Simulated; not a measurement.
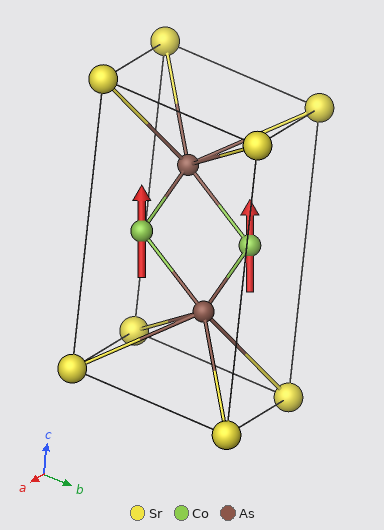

Shown here is a ball-and-stick view of the crystal, taken slightly off an axis. One cell (the run's own, in a reduced setting) is outlined, and atoms on its boundary appear in each equivalent place. Arrows are the site magnetic moments above 0.25 μB (those induced on non-metal atoms are left out); longer means larger, and red and blue are up and down (without spin-orbit coupling the axis itself is arbitrary).

This is the state reached for SrCo$_{2}$As$_{2}$. Run with DFT PBEsol, scalar-relativistic, plane waves, PAW and these settings: plane-wave cutoff 420 eV, k-points about 0.19 Å⁻¹ apart, Gaussian smearing of 0.1 eV, collinear spins.

Question: What is the magnetic arrangement?

Answer: Ferromagnetic (within this cell). Site moments: 2 Co +0.5 μB. The net spin moment of the whole cell is 1.0 μB.

Starting structure: a structure listed in the Materials Project. It was relaxed at fixed volume with DFT PBEsol, scalar-relativistic, plane waves, PAW.

At this level of theory the run's own cell isn't at rest (stretched, at -6 GPa), so its distances can differ from those at equilibrium, the more so the softer the solid, and its magnetic state may change on relaxation.

Cost: the PBEsol fixed-volume relaxation behind this (5 atoms in its input) took 2.2 min on 2 threads of Intel Xeon 6975P-C (Granite Rapids), with a peak memory of 1.2 GiB. Launch command: `dft run input.yaml --threads 2 --pin off --max-ram 5120MiB --backend cpu --events-out ev --progress --plain --runs-dir out`. The host was shared, and the program was a development build.
